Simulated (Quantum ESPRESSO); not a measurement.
# BAs (F-43m): a volume series of phonon spectra

Aim: how the vibrations of BAs shift with volume, and the expansion that follows.

What experiment has found for this phase:
- volume expansion coefficient 11.55 1e-6/K near room temperature (given in “Basic Physical Properties of Cubic Boron Arsenide (three times its linear coefficient)”, 2019, arxiv:1911.11281)
- volume expansion coefficient 10.8 1e-6/K near room temperature (given in “Thermal expansion coefficients of high thermal conducting BAs and BP materials (three times its linear coefficient)”, 2019, arxiv:1906.04101)

Main program and level: Quantum ESPRESSO 7.5; DFT LDA, scalar-relativistic, plane waves, GBRV ultrasoft pseudopotentials.

**1. Starting point**

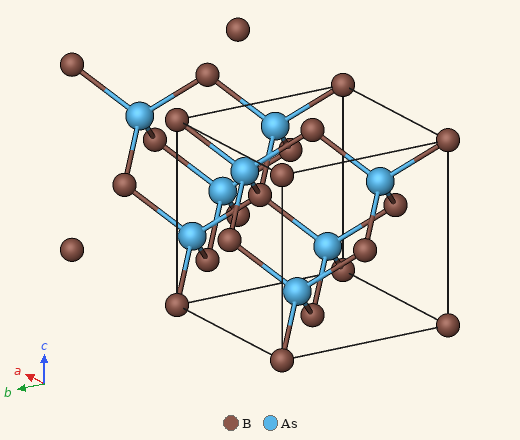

Start, viewed from a free direction; boron brown, arsenic blue. 2×1×1 cells are drawn. This picture shows the conventional cell, with its axes. Bonds to atoms that aren't drawn are left out. Some periodic images of atoms are drawn too.

**2. Probe on a coarse mesh**

Before spending time, one coarse run tells the gap and the pressure of the starting cell.

probe.in reads:

```
&CONTROL
  calculation = 'scf'
  prefix      = 'x'
  outdir      = './tmp'
  pseudo_dir  = './pseudo'
  tprnfor     = .true.
  tstress     = .true.
  verbosity   = 'high'
/
&SYSTEM
  ibrav       = 0
  nat         = 2
  ntyp        = 2
  ecutwfc     = 30.0
  ecutrho     = 180.0
  occupations = 'smearing'
  smearing    = 'gaussian'
  degauss     = 0.01
/
&ELECTRONS
  conv_thr         = 1.0d-07
  mixing_beta      = 0.7
  electron_maxstep = 100
/
ATOMIC_SPECIES
 B      10.8100  B.upf
 As     74.9216  As.upf
CELL_PARAMETERS angstrom
     0.000000000    2.388500000    2.388500000
     2.388500000    0.000000000    2.388500000
     2.388500000    2.388500000    0.000000000
ATOMIC_POSITIONS crystal
 B      0.000000000   0.000000000   0.000000000
 As     0.250000000   0.250000000   0.250000000
K_POINTS automatic
 6 6 6 0 0 0
```

On the command line:

```bash
OMP_NUM_THREADS=1 mpirun -n 8 pw.x -nk 8 -in probe.in > probe.out
```

The program printed:

```text
Program PWSCF v.7.5

     This program is part of the open-source Quantum ESPRESSO suite
     for quantum simulation of materials; please cite
         "P. Giannozzi et al., J. Phys.:Condens. Matter 21 395502 (2009);
         "P. Giannozzi et al., J. Phys.:Condens. Matter 29 465901 (2017);
         "P. Giannozzi et al., J. Chem. Phys. 152 154105 (2020);
     in publications or presentations arising from this work. More details at

     Message from routine setup:
     using ibrav=0 with symmetry is DISCOURAGED, use correct ibrav instead

     G-vector sticks info
     --------------------
     sticks:   dense  smooth     PW     G-vecs:    dense   smooth      PW
     Sum         511     337    121                 7583     4015     821

     Using Slab Decomposition

     bravais-lattice index     =            0
     lattice parameter (alat)  =       6.3832  a.u.
     unit-cell volume          =     183.9087 (a.u.)^3
     number of atoms/cell      =            2
     number of atomic types    =            2
     number of electrons       =         8.00
     number of Kohn-Sham states=            8
     kinetic-energy cutoff     =      30.0000  Ry
     charge density cutoff     =     180.0000  Ry
     scf convergence threshold =      1.0E-07
     mixing beta               =       0.7000
     number of iterations used =            8  plain     mixing
     Exchange-correlation= SLA  PZ   NOGX NOGC
                           (   1   1   0   0   0   0   0)

     celldm(1)=   6.383210  celldm(2)=   0.000000  celldm(3)=   0.000000
     celldm(4)=   0.000000  celldm(5)=   0.000000  celldm(6)=   0.000000

     crystal axes: (cart. coord. in units of alat)
               a(1) = (   0.000000   0.707107   0.707107 )
               a(2) = (   0.707107   0.000000   0.707107 )
               a(3) = (   0.707107   0.707107   0.000000 )

     reciprocal axes: (cart. coord. in units 2 pi/alat)
               b(1) = ( -0.707107  0.707107  0.707107 )
               b(2) = (  0.707107 -0.707107  0.707107 )
               b(3) = (  0.707107  0.707107 -0.707107 )

     PseudoPot. # 1 for B  read from file:
     ./pseudo/B.upf
     Pseudo is Ultrasoft + core correction, Zval =  3.0
     Using radial grid of  781 points,  4 beta functions with:
                l(1) =   0
                l(2) =   0
                l(3) =   1
                l(4) =   1
     Q(r) pseudized with  8 coefficients,  rinner =    1.100   1.100   1.100

     PseudoPot. # 2 for As read from file:
     ./pseudo/As.upf
     Pseudo is Ultrasoft + core correction, Zval =  5.0
     Using radial grid of  875 points,  6 beta functions with:
                l(1) =   0
                l(2) =   0
                l(3) =   1
                l(4) =   1
                l(5) =   2
                l(6) =   2
     Q(r) pseudized with  8 coefficients,  rinner =    1.300   1.300   1.300
                                                       1.300   1.300

     atomic species   valence    mass     pseudopotential
     B                 3.00    10.81000     B ( 1.00)
     As                5.00    74.92160     As( 1.00)

     24 Sym. Ops. (no inversion) found

                                    s                        frac. trans.

      isym =  1     identity

 cryst.   s( 1) = (     1          0          0      )
                  (     0          1          0      )
                  (     0          0          1      )

 cart.    s( 1) = (  1.0000000 -0.0000000  0.0000000 )
                  ( -0.0000000  1.0000000  0.0000000 )
                  ( -0.0000000  0.0000000  1.0000000 )

      isym =  2     180 deg rotation - cart. axis [0,0,1]

 cryst.   s( 2) = (     0          1         -1      )
                  (     1          0         -1      )
                  (     0          0         -1      )

 cart.    s( 2) = ( -1.0000000  0.0000000  0.0000000 )
                  (  0.0000000 -1.0000000  0.0000000 )
                  (  0.0000000 -0.0000000  1.0000000 )

      isym =  3     180 deg rotation - cart. axis [0,1,0]

 cryst.   s( 3) = (     0         -1          1      )
                  (     0         -1          0      )
                  (     1         -1          0      )

 cart.    s( 3) = ( -1.0000000 -0.0000000 -0.0000000 )
                  (  0.0000000  1.0000000 -0.0000000 )
                  (  0.0000000  0.0000000 -1.0000000 )

      isym =  4     180 deg rotation - cart. axis [1,0,0]

 cryst.   s( 4) = (    -1          0          0      )
                  (    -1          0          1      )
                  (    -1          1          0      )

 cart.    s( 4) = (  1.0000000  0.0000000 -0.0000000 )
                  ( -0.0000000 -1.0000000 -0.0000000 )
                  ( -0.0000000 -0.0000000 -1.0000000 )

      isym =  5     120 deg rotation - cart. axis [-1,-1,-1]

 cryst.   s( 5) = (     0          0          1      )
[...]
cart.    s( 5) = (  0.0000000  1.0000000 -0.0000000 )
[...]
isym =  6     120 deg rotation - cart. axis [-1,1,1]

 cryst.   s( 6) = (     1         -1          0      )
[...]
cart.    s( 6) = ( -0.0000000 -1.0000000 -0.0000000 )
[...]
isym =  7     120 deg rotation - cart. axis [1,1,-1]

 cryst.   s( 7) = (    -1          1          0      )
[...]
cart.    s( 7) = ( -0.0000000  1.0000000  0.0000000 )
[...]
isym =  8     120 deg rotation - cart. axis [1,-1,1]

 cryst.   s( 8) = (     0          0         -1      )
[...]
cart.    s( 8) = (  0.0000000 -1.0000000  0.0000000 )
[...]
isym =  9     120 deg rotation - cart. axis [1,1,1]

 cryst.   s( 9) = (     0          1          0      )
[...]
cart.    s( 9) = ( -0.0000000  0.0000000  1.0000000 )
[...]
isym = 10     120 deg rotation - cart. axis [-1,1,-1]

 cryst.   s(10) = (    -1          0          1      )
[...]
cart.    s(10) = (  0.0000000 -0.0000000  1.0000000 )
[...]
isym = 11     120 deg rotation - cart. axis [1,-1,-1]

 cryst.   s(11) = (     1          0         -1      )
[...]
cart.    s(11) = (  0.0000000  0.0000000 -1.0000000 )
[...]
isym = 12     120 deg rotation - cart. axis [-1,-1,1]

 cryst.   s(12) = (     0         -1          0      )
[...]
cart.    s(12) = ( -0.0000000 -0.0000000 -1.0000000 )
[...]
isym = 13     inv. 180 deg rotation - cart. axis [1,1,0]

[...]
occupation numbers
     1.0000   1.0000   1.0000   1.0000   0.0000   0.0000   0.0000   0.0000

          k = 0.1179 0.1179-0.1179 (   519 PWs)   bands (ev):

    -6.5713   5.4239   7.6971   7.6971  11.6623  12.5285  12.5285  15.0556

     occupation numbers
     1.0000   1.0000   1.0000   1.0000   0.0000   0.0000   0.0000   0.0000

          k = 0.2357 0.2357-0.2357 (   516 PWs)   bands (ev):

    -5.3122   1.6487   6.8687   6.8687  11.2354  13.1885  13.1885  17.0250

     occupation numbers
     1.0000   1.0000   1.0000   1.0000   0.0000   0.0000   0.0000   0.0000

          k =-0.3536-0.3536 0.3536 (   502 PWs)   bands (ev):

    -4.1723  -0.3846   6.5667   6.5667  11.0681  13.1364  13.1364  17.1855

     occupation numbers
     1.0000   1.0000   1.0000   1.0000   0.0000   0.0000   0.0000   0.0000

          k = 0.2357 0.0000-0.0000 (   516 PWs)   bands (ev):

    -6.4194   6.1110   6.6656   6.6656  10.5825  14.0020  14.0020  14.0393

     occupation numbers
     1.0000   1.0000   1.0000   1.0000   0.0000   0.0000   0.0000   0.0000

          k = 0.3536 0.1179-0.1179 (   517 PWs)   bands (ev):

    -5.4136   2.9194   5.7522   5.8652  11.0667  13.6760  14.7941  15.0947

     occupation numbers
     1.0000   1.0000   1.0000   1.0000   0.0000   0.0000   0.0000   0.0000

          k =-0.2357-0.4714 0.4714 (   508 PWs)   bands (ev):

    -4.0061   0.2018   4.7274   5.7943  11.3759  13.9189  14.7355  16.6286

     occupation numbers
     1.0000   1.0000   1.0000   1.0000   0.0000   0.0000   0.0000   0.0000

          k =-0.1179-0.3536 0.3536 (   513 PWs)   bands (ev):

    -4.4425   0.9264   4.3316   6.4518  11.8791  14.0022  14.0562  16.9839

     occupation numbers
     1.0000   1.0000   1.0000   1.0000   0.0000   0.0000   0.0000   0.0000

          k = 0.0000-0.2357 0.2357 (   521 PWs)   bands (ev):

[...]
occupation numbers
[...]
k = 0.4714 0.0000-0.0000 (   512 PWs)   bands (ev):

[...]
occupation numbers
[...]
k =-0.1179-0.5893 0.5893 (   503 PWs)   bands (ev):

[...]
occupation numbers
[...]
k =-0.0000-0.4714 0.4714 (   506 PWs)   bands (ev):

[...]
occupation numbers
[...]
k =-0.7071 0.0000 0.0000 (   492 PWs)   bands (ev):

    -2.8983  -0.0520   4.3061   4.3061   9.7013   9.7883  19.6762  19.6762

     occupation numbers
     1.0000   1.0000   1.0000   1.0000   0.0000   0.0000   0.0000   0.0000

          k =-0.2357-0.4714 0.7071 (   512 PWs)   bands (ev):

    -4.2423   1.6690   3.4981   5.1588  12.1182  13.5374  14.2323  17.3980

     occupation numbers
     1.0000   1.0000   1.0000   1.0000   0.0000   0.0000   0.0000   0.0000

          k =-0.1179-0.3536 0.5893 (   510 PWs)   bands (ev):

    -3.2368   0.3996   2.9585   4.5054  12.6622  13.6040  15.8141  17.2510

     occupation numbers
     1.0000   1.0000   1.0000   1.0000   0.0000   0.0000   0.0000   0.0000

          k =-0.7071 0.2357 0.0000 (   506 PWs)   bands (ev):

    -2.7788   0.2836   3.2135   3.4007  12.1362  12.2903  17.0367  17.2103

     occupation numbers
     1.0000   1.0000   1.0000   1.0000   0.0000   0.0000   0.0000   0.0000

     the Fermi energy is     8.9700 ev

!    total energy              =     -46.18906680 Ry
     estimated scf accuracy    <          3.9E-09 Ry
     smearing contrib. (-TS)   =      -0.00000000 Ry
     internal energy E=F+TS    =     -46.18906680 Ry

     The total energy is F=E-TS. E is the sum of the following terms:
     one-electron contribution =       6.63669350 Ry
     hartree contribution      =       1.24940644 Ry
     xc contribution           =     -34.14174803 Ry
     ewald contribution        =     -19.93341870 Ry

     convergence has been achieved in   6 iterations

     Forces acting on atoms (cartesian axes, Ry/au):

     atom    1 type  1   force =    -0.00000000    0.00000000    0.00000000
     atom    2 type  2   force =     0.00000000   -0.00000000   -0.00000000
     The non-local contrib.  to forces
     atom    1 type  1   force =    -0.00000000   -0.00000000    0.00000000
     atom    2 type  2   force =     0.00000000    0.00000000    0.00000000
     The ionic contribution  to forces
     atom    1 type  1   force =    -0.00000000    0.00000000    0.00000000
     atom    2 type  2   force =    -0.00000000    0.00000000   -0.00000000
     The local contribution  to forces
     atom    1 type  1   force =     0.00000000    0.00000000   -0.00000000
     atom    2 type  2   force =     0.00000000    0.00000000    0.00000000
     The core correction contribution to forces
     atom    1 type  1   force =     0.00000000    0.00000000   -0.00000000
     atom    2 type  2   force =     0.00000000    0.00000000    0.00000000
     The Hubbard contrib.    to forces
     atom    1 type  1   force =     0.00000000    0.00000000    0.00000000
     atom    2 type  2   force =     0.00000000    0.00000000    0.00000000
     The SCF correction term to forces
     atom    1 type  1   force =     0.00000000    0.00000000    0.00000000
     atom    2 type  2   force =    -0.00000000   -0.00000000   -0.00000000

     Total force =     0.000000     Total SCF correction =     0.000000

     Computing stress (Cartesian axis) and pressure

          total   stress  (Ry/bohr**3)                   (kbar)     P=      -31.08
  -0.00021131   0.00000000   0.00000000          -31.08        0.00        0.00
   0.00000000  -0.00021131   0.00000000            0.00      -31.08        0.00
   0.00000000   0.00000000  -0.00021131            0.00        0.00      -31.08

     kinetic stress (kbar)   4348.38     -0.00      0.00
                               -0.00   4348.38      0.00
                                0.00      0.00   4348.38

     local   stress (kbar)   6852.87      0.00     -0.00
                                0.00   6852.87     -0.00
                               -0.00     -0.00   6852.87

     nonloc. stress (kbar)  -4203.47     -0.00     -0.00
                               -0.00  -4203.47     -0.00
                                0.00     -0.00  -4203.47

     hartree stress (kbar)    333.13     -0.00      0.00
                               -0.00    333.13      0.00
                                0.00      0.00    333.13

     exc-cor stress (kbar)  20853.85      0.00      0.00
                                0.00  20853.85      0.00
                                0.00      0.00  20853.85

     corecor stress (kbar) -22901.06      0.00     -0.00
                                0.00 -22901.06      0.00
                               -0.00      0.00 -22901.06

     ewald   stress (kbar)  -5314.79      0.00      0.00
                                0.00  -5314.79      0.00
                                0.00      0.00  -5314.79

     hubbard stress (kbar)      0.00      0.00      0.00
                                0.00      0.00      0.00
                                0.00      0.00      0.00

     DFT-D   stress (kbar)      0.00      0.00      0.00
[...]
XDM     stress (kbar)      0.00      0.00      0.00
[...]
dft-nl  stress (kbar)      0.00      0.00      0.00
                                0.00      0.00      0.00
                                0.00      0.00      0.00

     TS-vdW  stress (kbar)      0.00      0.00      0.00
                                0.00      0.00      0.00
                                0.00      0.00      0.00

     MDB     stress (kbar)      0.00      0.00      0.00
                                0.00      0.00      0.00
                                0.00      0.00      0.00

     3D-RISM stress (kbar)      0.00      0.00      0.00
                                0.00      0.00      0.00
                                0.00      0.00      0.00

     Writing all to output data dir ./tmp/x.save/ :
     XML data file, charge density, pseudopotentials, collected wavefunctions

   JOB DONE.
```

The job ended after 1.1 s (8 MPI ranks of Arm Neoverse V1, shared host).

A gap read on the k-mesh alone can miss the band edges.

This step gave:

```yaml
volume_per_atom: 13.63 Å³
pressure: -3.108 GPa
gap_on_the_k_mesh: 1.221 eV
```

The start is under -3.1 GPa at this level and looks like an insulator or semiconductor on this mesh.

(Part 1 of 8 ends here.)

[Logs are printed without paths, hosts, clocks, repeated set-up lines and the standing remarks that a program may print on its own settings, such as how far it seeks lower states.]

[Hosts, paths, dates, database ids (printed as entryN), source tags and the programs' standing remarks are cut or masked in the printed files.]

[A step with changed settings may run another functional than the one named; its input shows which.]

[Pressures of single members of a volume series are the stress at the run's cutoff; with an incomplete basis they can lie off −dE/dV of the same runs, and they are not shown converged.]
